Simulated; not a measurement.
Single-point calculation of Li

- system: Li (R-3m, 3 atoms in the cell)
- method: DFT PBE, scalar-relativistic, plane waves, PAW, no spin polarisation

The structure derives from an entry of the Crystallography Open Database. It belongs to a series of runs on one base structure; here: as before, with the keys of group disp set back to the reference's.

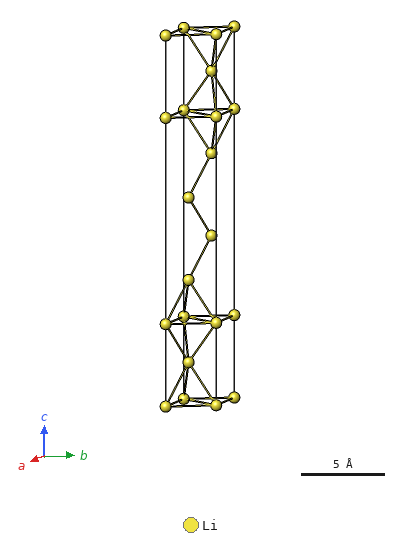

The structure as given in the input (ball-and-stick view of the cell 3 times as large as that of the calculation, set on its symmetry axes, seen slightly off an axis). Near neighbours in the crystal (not all of them lie inside the picture): Li has 12 Li at 3.09 to 3.10 Å.

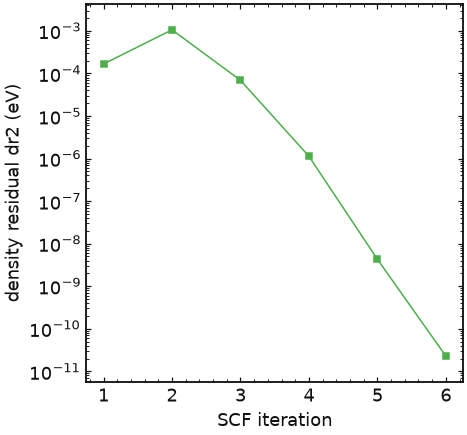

Convergence of the self-consistent field: density residual dr2 against the SCF iteration. The residual comes down, with one marked jump up, by a factor of about 6, at step 2.

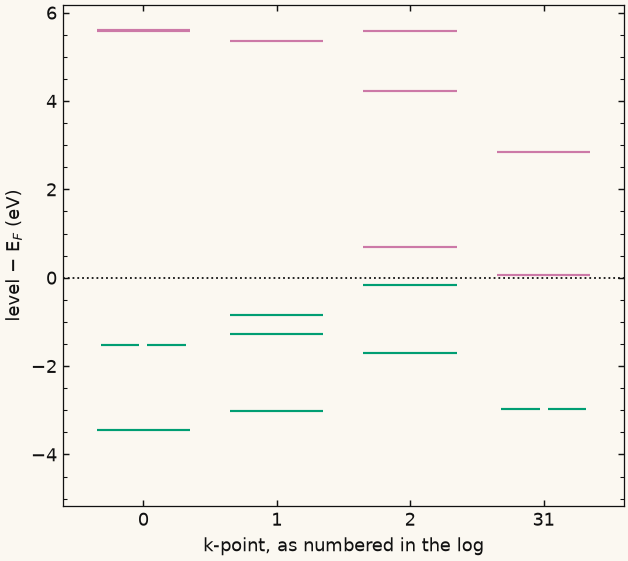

Kohn–Sham levels near the Fermi level (dotted) at the few k-points that the log prints; levels within 0.02 eV of each other stand side by side. The system is metallic on the full mesh.

The input and output of the run follow.

**Input**
```yaml
crystal:
  lattice:
    - [1.5504989657, 0.8951809952, 7.5883]
    - [-1.5504989657, 0.8951809952, 7.5883]
    - [0.0, -1.7903619905, 7.5883]
  atoms:
    - { symbol: Li, position: [0.0, 0.0, 0.0] }
    - { symbol: Li, position: [0.222, 0.222, 0.222] }
    - { symbol: Li, position: [0.778, 0.778, 0.778] }
basis:
  ecutwfc: 420
kpoints:
  mp_grid: { grid: [6, 6, 6] }
hamiltonian:
  xc: pbe
scf:
  occupations: { method: gaussian, width: 0.036 }
  max_iter: 76
output:
  forces: true
  stress: true
  eigenvalues: true
```

Launch command:
```bash
dft run input.yaml --threads 1 --pin off --max-ram 1331MiB --backend cpu --events-out ev --progress --plain --runs-dir out
```

**What the program printed**
```
basis.fft_grid_basis auto: the FFT boxes are laid along the combinations [[1, 0, -1], [0, 1, -1], [0, 0, 1]] of the cell's own vectors, 3.101, 3.101 and 7.797 Å long. The dense box has 24×24×54 points. Along the cell's own vectors, as sized, it would have 54×54×54, 5.06 times as many. Of the 12 symmetry operations that the crystal satisfies within crystal.symmetry.tolerance (time reversal apart; of a slab, those that keep its plane) the dense box along the cell's own vectors carries 12, and the one as laid loses 8 of those. basis.fft_grid_basis: typed keeps the cell's own vectors: state it where this run's energies or levels are differenced outside the engine with another run's, or held beside a run that keeps those vectors.
Engine: dft, x86_64-unknown-linux-gnu
Pseudopotentials: kind: paw
Pseudopotential: Li, paw, valence charge 3, recommended cutoff 420 eV (normal), Li.paw
Functional definition: PBE
  parameter kappa = 0.804
  parameter beta = 0.06672455060314922
  exchange = pbe_x(kappa = kappa, mu = beta*pi^2/3)
  correlation = pbe_c(beta = beta)
Crystal: 3 atoms, lattice volume = 63.194 Å³
Basis set: ecut = 420 eV, 1231 PW (Γ), FFT grids on a1−a3, a2−a3, a3, exchange–correlation on 48×48×108 points (8 copies of the dense FFT grid, shifted against one another)
Bands: 9, of which v1, the nominal top of the filled ones, is band 5 counted from 1 (4 counted from 0)
Symmetry: 12 space group operations
Space group: R-3m (ITA 166), of the structure as read, at distance tolerance 4.0e-5 Å
k-points: 32 of 216
Non-local potential: Li, projectors of the file, l = 0: 3, l = 1: 2, l = 2: 1
PAW form: soft (Blöchl's): semilocal exchange-correlation on the pseudo side does not see the compensation charge
PAW one-centre angular grid: Li, 110 points (default); XC on 64 Gauss nodes
Initial density: superposition of atomic densities (neutral atoms: chi_scale 0, normalization atom), corrected by the library's trained network
Initial wavefunctions: pseudopotential atomic-orbital guess
Functional: x = pbe(κ = 0.804, μ = 0.2195149727645171), c = pbe(β = 0.06672455060314922)
SCF iter   1: F=—  HF=-614.025320 eV  |F-HF|=—  |Δ(HF+E_count)|=         —  Δρ=2.89e-4  dr2=1.67e-4  ethr=1.77e-3  ⟨swp⟩=4.2  Hψ=1683  notcnv=0
preconditioner: auto → none  [insulator: Δε(μ)=0.043 eV  Ē_g=5.219 eV  σ=0.036 eV  W_gap=0.56  n_scr=4 (ndim 8)  ℏωp=8.1 eV  f_vac=0.000  D(μ)=1.90/eV (n_scr^D=4)  ε∞_Penn≈3.4]
SCF iter   2: F=—  HF=-614.025321 eV  |F-HF|=—  |Δ(HF+E_count)|=   9.37e-7  Δρ=3.82e-4  dr2=1.06e-3  ethr=1.85e-6  ⟨swp⟩=1.9  Hψ=584  notcnv=0
SCF iter   3: F=—  HF=-614.025218 eV  |F-HF|=—  |Δ(HF+E_count)|=   1.03e-4  Δρ=1.46e-4  dr2=6.91e-5  ethr=1.85e-6  ⟨swp⟩=1.1  Hψ=278  notcnv=0
SCF iter   4: F=—  HF=-614.025219 eV  |F-HF|=—  |Δ(HF+E_count)|=   7.72e-7  Δρ=2.22e-5  dr2=1.13e-6  ethr=7.68e-7  ⟨swp⟩=1.0  Hψ=276  notcnv=0
iter 5 did not close the SCF: its close was put off for the readings that it lacked (scf_convergence_deferred on its scf_iter line)
SCF iter   5: F=-614.025219 eV  HF=-614.025219 eV  |F-HF|=7.71e-10  |Δ(HF+E_count)|=   1.03e-7  Δρ=2.27e-6  dr2=4.31e-9  ethr=1.26e-8  ⟨swp⟩=1.0  Hψ=276  notcnv=0
SCF iter   6: F=-614.025219 eV  HF=-614.025219 eV  |F-HF|=4.32e-12  |Δ(HF+E_count)|=   1.52e-9  Δρ=2.30e-7  dr2=2.28e-11  ethr=4.79e-11  ⟨swp⟩=2.2  Hψ=881  notcnv=0
SCF 1 converged in 6 iterations: F = -614.025219 eV  dr2 = 2.28e-11
  greatest PAW one-centre occupation: 1.000 electrons in one spin orbital (limit 2), on the Li atom at site 2 (counted from 0), in its partial waves of l = 0
SCF converged after 6 iterations
Free energy (F): -614.025219 eV
Harris-Foulkes:  -614.025219 eV  (|F-HF|=4.32e-12)
Internal energy: -614.023989 eV  (E = F + TS)
E sigma→0 (E₀):  -614.024604 eV
Entropy (-TS):   -0.001230 eV (-0.410 meV/atom)
Fermi energy:    0.837408 eV
--- Per-component energies (eV) ---
  E_band       = -275.344582
  E_kinetic    = 63.242961
  E_local      = -400.043720  (includes V_loc(G=0)·N_el)
  E_nonlocal   = -99.779025
  E_hartree    = 118.885800
  E_xc         = -30.017535
  E_vxc        = -38.634028  (∫ρ·V_xc dr)
  E_paw        = -63.018835  (= ΣΔE_a)
  E_vpaw       = -37.902401  (= ΣTr[D̂ρ^β])
  E_aug_tail   = 0.000032  (compensation charges beyond the density's cutoff)
  E_ewald      = -203.293668
  E_smearing   = -0.001230  (= −TS)
  E_closure    = -0.000000  (closes the sum)
  Σ components = -614.025219   (vs F -614.025219, Δ=0.00e0)
--- Forces (eV/Å), atoms counted from 1 ---
  atom   1  Li    -0.00000000     0.00000000     0.00000000
  atom   2  Li     0.00000000    -0.00000000     0.00412735
  atom   3  Li    -0.00000000     0.00000000    -0.00412735
  max |Σ_I F_I| component: 8.67e-19 eV/Å
--- Stress (GPa, compression-positive) ---
       -0.228796      -0.000000      -0.000000
       -0.000000      -0.228796       0.000000
       -0.000000       0.000000      -0.857737
  P = ⅓ Tr σ = -0.4384 GPa (-4.384 kbar)
--- Band table (eV; the first three rows and the last of 32) ---
  k-point 0: bands = ["-45.6805", "-45.6653", "-45.6595", "-2.6209", "-0.6803", "-0.6802", "6.4199", "6.4467", "13.3651"]
  k-point 1: bands = ["-45.6774", "-45.6628", "-45.6574", "-2.1783", "-0.4269", "-0.0014", "6.1954", "7.1484", "10.0926"]
  k-point 2: bands = ["-45.6713", "-45.6575", "-45.6536", "-0.8576", "0.6778", "1.5320", "5.0634", "6.4250", "8.0354"]
  k-point 31: bands = ["-45.6797", "-45.6675", "-45.6581", "-2.1300", "-2.1290", "0.9092", "3.6932", "11.1359", "11.1829"]
```

**Summary**

- outcome: converged
- space group (tolerance 0.01 Å): R-3m (166)
- electrons treated: 9
- free energy: −614.0252 eV
- Fermi energy: 0.837 eV
- gap on the k-point mesh: none (metallic)
- pressure: −0.44 GPa
- largest force (length of the vector): 0.004 eV/Å
- hardware: 1 thread of an x86-64 CPU, shared host
- wall time: 3.5 s
- peak memory: 0.3 GiB
